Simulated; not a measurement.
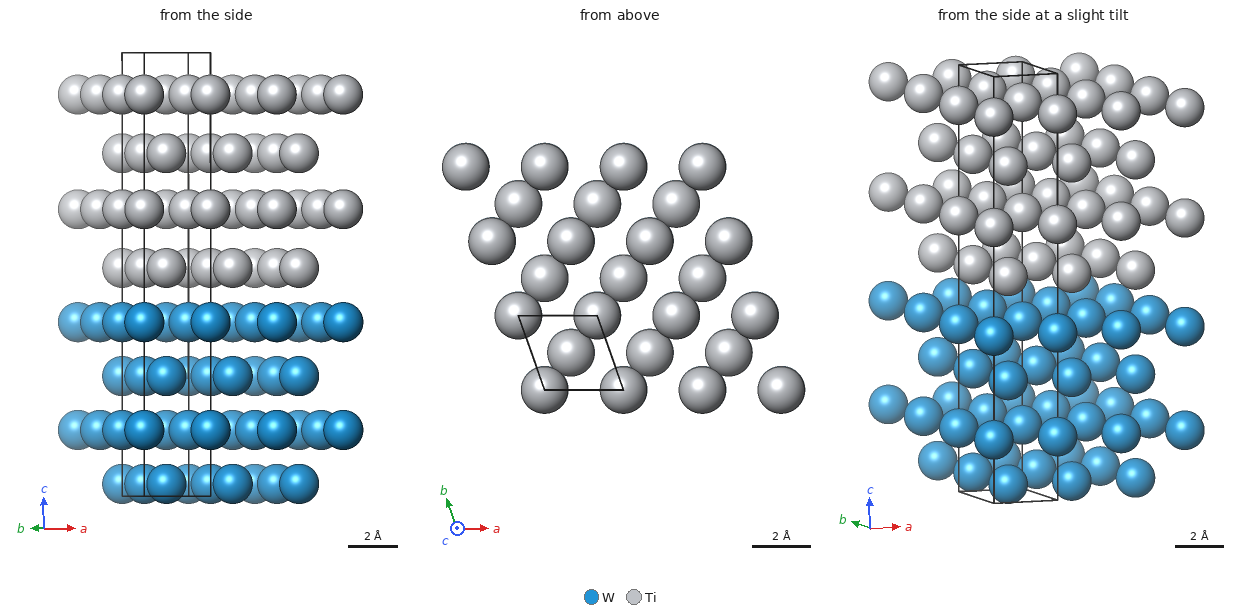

A spheres-only picture of a periodic stack of two materials, seen from the side, from above and from the side at a slight tilt; the box is the simulation cell in a reduced setting, and 3×3 cells are drawn in the plane (a layer on the cell's face shows at both ends).

> Describe the two parts of the stack.

W (1 1 0) (Im-3m, 4 atoms) and Ti (1 1 0) (Im-3m, 4 atoms).

> Give the in-plane cell and the period of the stack.

The in-plane vectors are 2.76 and 2.76 Å long, those of W, to which Ti is strained; the stack repeats after 18.4 Å.

The atoms and the stacking vector were relaxed with the program, DFT PBE, scalar-relativistic, plane waves, PAW, the in-plane cell held. The two parents, named as they started, are listed structures, not always the stable forms, and thin layers can change their stacking on relaxation.

Time and hardware: the PBE cell relaxation behind this (8 atoms in its input) needed 2.6 min of wall time on one thread of Intel Xeon Platinum 8488C (Sapphire Rapids), with a peak memory of 0.89 GiB. The host was shared, and the program was a development build.
